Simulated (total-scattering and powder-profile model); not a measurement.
# How far must one measure? G(r) of TiCo₂ and the range of Q

TiCo₂ (space group Fd3̄m, No. 227); a = 6.704 Å. G(r) was computed from the structure for X-rays, with the data cut at Q = 8, 12 and 25 Å⁻¹.

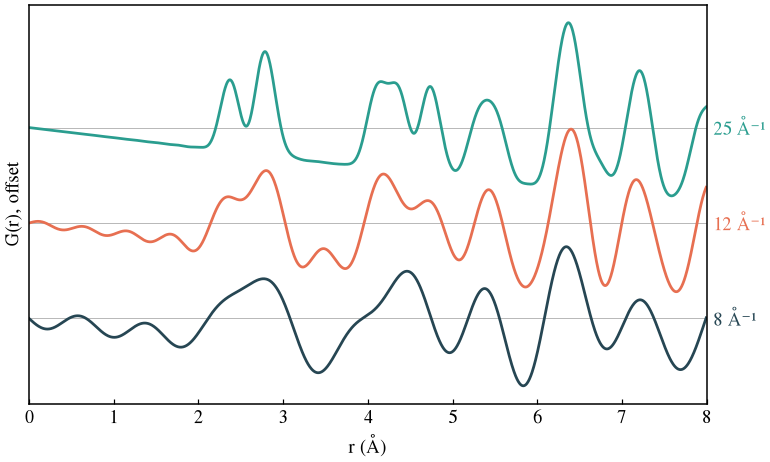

Two distances can be told apart only if they differ by about π/Q_max, which is 0.39 Å at 8 Å⁻¹ and 0.13 Å at 25 Å⁻¹. Co–Co at 2.37 Å and Ti–Co at 2.78 Å, two peaks with the longest range of data, run together with the shortest. Thermal motion sets another limit: the pairs at the first distance alone give a peak about 0.25 Å wide, however far the data go. The cut also leaves ripples around every peak, with a period of about 2π/Q_max, 0.79 Å in the lowest curve. They are no distances, though they look like small peaks.
